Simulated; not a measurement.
**Er⁶⁺: atomic calculation**

The erbium ion Er⁶⁺ in the configuration [Xe] 4f7 6p1 (4f5/2: 6, 4f7/2: 1, 6p1/2: 1). Computed at this level: Dirac Kohn-Sham, BLYP, spin-unpolarised, spherical densities, finite nucleus (the in-house radial solver).

**Results in brief**

```
                       quantity                      value
                        outcome                  converged
                   total energy        −13088.0298 hartree
                 kinetic energy         14447.1288 hartree
        electron–nucleus energy        −32112.4808 hartree
                 Hartree energy          4852.5015 hartree
    exchange–correlation energy        −275.179224 hartree
radius at density 0.001 e/bohr³                  3.64 bohr
                 SCF iterations                         15
                       hardware  1 CPU thread, shared host
```

**The input**
```
Z 68
configuration [Xe] 4f6 4f1 6p1 6p0
relativity Dirac
functional b88,lyp
spin unpolarised
j_filling energy
nucleus finite rms 5.2516 fm
c 137.035999084
```

Energies in input and log are in hartree, lengths in bohr (the nuclear radius in fm).

**Output**
```
1s1/2   1   2.0000       -2110.13636830
2s1/2   1   2.0000        -358.11103988
2p1/2   1   2.0000        -341.33738588
2p3/2   1   4.0000        -307.64807271
3s1/2   1   2.0000         -83.93819281
3p1/2   1   2.0000         -76.57021665
3p3/2   1   4.0000         -69.49940982
3d3/2   1   4.0000         -56.87275073
3d5/2   1   6.0000         -55.32926587
4s1/2   1   2.0000         -20.17353065
4p1/2   1   2.0000         -17.21559268
4p3/2   1   4.0000         -15.57743336
4d3/2   1   4.0000         -10.68810028
4d5/2   1   6.0000         -10.38278732
4f5/2   1   6.0000          -4.39665310
4f7/2   1   1.0000          -4.34323740
5s1/2   1   2.0000          -5.38767096
5p1/2   1   2.0000          -4.44507094
5p3/2   1   4.0000          -4.14226604
6p1/2   1   1.0000          -1.89369299
6p3/2   1   0.0000          -1.81446340
Etot -13088.029776964637
Ekin 14447.12878704881
Encl -32112.48079688022
Eh 4852.50145650561
Exc -275.1792236388357
err 7.4387219229665195e-09
it 15
```

**Orbitals**

| orbital | occupation | energy (eV) | ⟨r⟩ (bohr) | outer maximum (bohr) |
| --- | --- | --- | --- | --- |
| 1s | 2 | −57419.7 | 0.02037 | 0.0129 |
| 2s | 2 | −9744.7 | 0.08591 | 0.0734 |
| 2p1/2 | 2 | −9288.3 | 0.07148 | 0.0551 |
| 2p3/2 | 4 | −8371.5 | 0.07876 | 0.0613 |
| 3s | 2 | −2284.1 | 0.2250 | 0.207 |
| 3p1/2 | 2 | −2083.6 | 0.2147 | 0.195 |
| 3p3/2 | 4 | −1891.2 | 0.2284 | 0.208 |
| 3d3/2 | 4 | −1547.6 | 0.2014 | 0.164 |
| 3d5/2 | 6 | −1505.6 | 0.2056 | 0.168 |
| 4s | 2 | −548.950 | 0.5038 | 0.473 |
| 4p1/2 | 2 | −468.460 | 0.5115 | 0.474 |
| 4p3/2 | 4 | −423.884 | 0.5413 | 0.501 |
| 4d3/2 | 4 | −290.838 | 0.5629 | 0.502 |
| 4d5/2 | 6 | −282.530 | 0.5729 | 0.510 |
| 5s | 2 | −146.606 | 1.130 | 1.05 |
| 5p1/2 | 2 | −120.957 | 1.214 | 1.11 |
| 4f5/2 | 6 | −119.639 | 0.6460 | 0.482 |
| 4f7/2 | 1 | −118.186 | 0.6521 | 0.486 |
| 5p3/2 | 4 | −112.717 | 1.281 | 1.18 |
| 6p1/2 | 1 | −51.530 | 2.532 | 2.44 |
| 6p3/2 | 0 | −49.374 | 2.636 | 2.55 |

**Slater integrals of the outer shells (hartree)**

```csv
integral,value
"F0(6p1/2,6p1/2)",0.3541
"F2(6p1/2,6p1/2)",0.1943
"F0(6p1/2,5p3/2)",0.4299
"F2(6p1/2,5p3/2)",0.1445
"G0(6p1/2,5p3/2)",0.0229
"G2(6p1/2,5p3/2)",0.0386
"F0(6p1/2,4f7/2)",0.4662
"F2(6p1/2,4f7/2)",0.0819
"G2(6p1/2,4f7/2)",0.0214
"G4(6p1/2,4f7/2)",0.0203
"F0(6p1/2,4f5/2)",0.4666
"F2(6p1/2,4f5/2)",0.0813
"G2(6p1/2,4f5/2)",0.0213
"G4(6p1/2,4f5/2)",0.0201
```

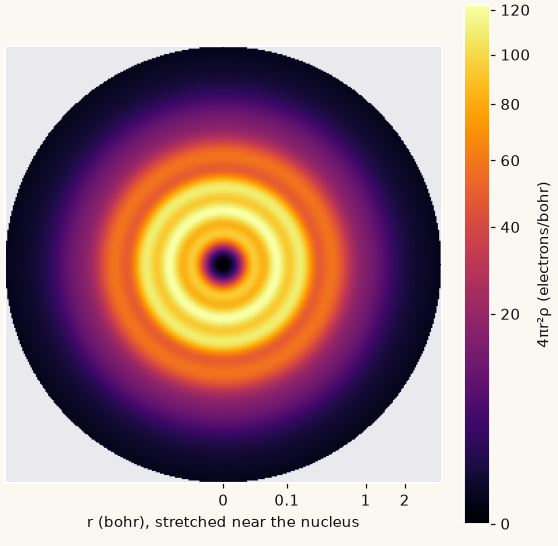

*The radial density 4πr²ρ as a disc about the nucleus, with the radius drawn as r to the power 0.35.*

There are 4 maxima, at r = 0.0141, 0.0628, 0.174 and 0.464 bohr, parted by minima at 0.0271, 0.114 and 0.337 bohr, inside which lie 2.0, 11.1 and 29.5 electrons. The configuration has 6 principal shells, so not every shell has a maximum of its own.

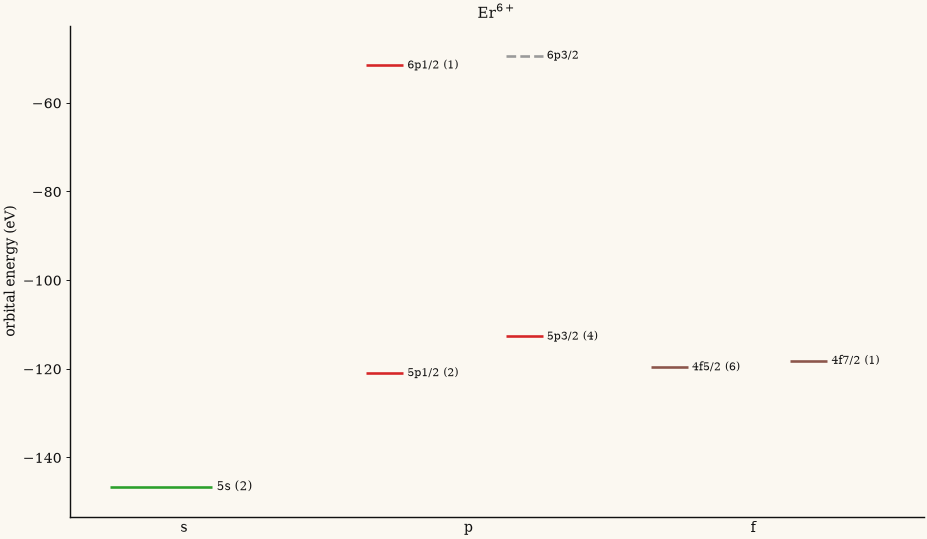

*The outer levels are drawn by angular momentum (occupations in brackets, the lower j at the left of each column, empty levels dashed).*

The highest occupied level is 6p1/2 at −51.5 eV. From the top down the occupied levels run 6p1/2 (−51.5 eV), 5p3/2 (−112.7 eV), 4f7/2 (−118.2 eV), 4f5/2 (−119.6 eV), 5p1/2 (−121.0 eV), 5s (−146.6 eV). The lowest empty level drawn is 6p3/2 at −49.4 eV. Spin-orbit splittings: 6p 2.16 eV, 4f 1.45 eV, 5p 8.24 eV. The open 4f shell lies under a filled one.

Timing: the run behind this needed 0.17 s of wall time on one thread (processor not recorded).
